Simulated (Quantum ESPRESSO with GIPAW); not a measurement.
# SrO: what the functional does to the shieldings

SrO in the cubic space group Fm3̄m. Shieldings were computed by the GIPAW method with LDA, Wu-Cohen and PBE in Quantum ESPRESSO, with the atoms as given. Atoms, cutoff and mesh are the same in all of them. The shieldings leave out the macroscopic shape term, which is the same for all sites.

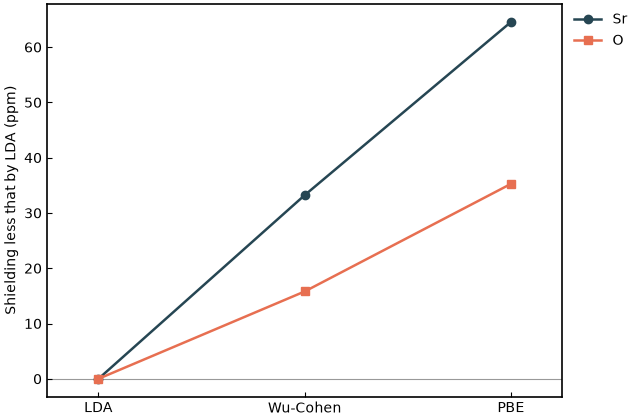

| site | neighbours | LDA (ppm) | Wu-Cohen (ppm) | PBE (ppm) |
| --- | --- | --- | --- | --- |
| Sr | six O at 2.57 Å | 2537.8 | 2571.0 | 2602.3 |
| O | six Sr at 2.57 Å | −254.7 | −238.9 | −219.4 |

Sr answers more to the functional: its shielding spans 64.5 ppm, that of O 35.3 ppm. Shieldings of different functionals shouldn't be mixed: a shift needs its reference from the same one.

Measured cost of this study's runs, whether or not they are used above (SrO, 2 atoms, k-mesh 8×8×8, cutoff 55 Ry), all on 4 MPI ranks of Intel Xeon 6975P-C (Granite Rapids), shared host:

| program | run | level | wall time |
| --- | --- | --- | --- |
| Quantum ESPRESSO | SCF | PBE | 15 s |
| Quantum ESPRESSO's gipaw.x | NMR shieldings | PBE | 38 s |
| Quantum ESPRESSO | SCF | LDA | 8.8 s |
| Quantum ESPRESSO's gipaw.x | NMR shieldings | LDA | 37 s |
| Quantum ESPRESSO | SCF | Wu-Cohen | 12 s |
| Quantum ESPRESSO's gipaw.x | NMR shieldings | Wu-Cohen | 38 s |

Each time is that of one step. Some steps read the files of earlier runs, which need not all be listed here.

[This study's Quantum ESPRESSO runs used a patched development version (8.0dev).]
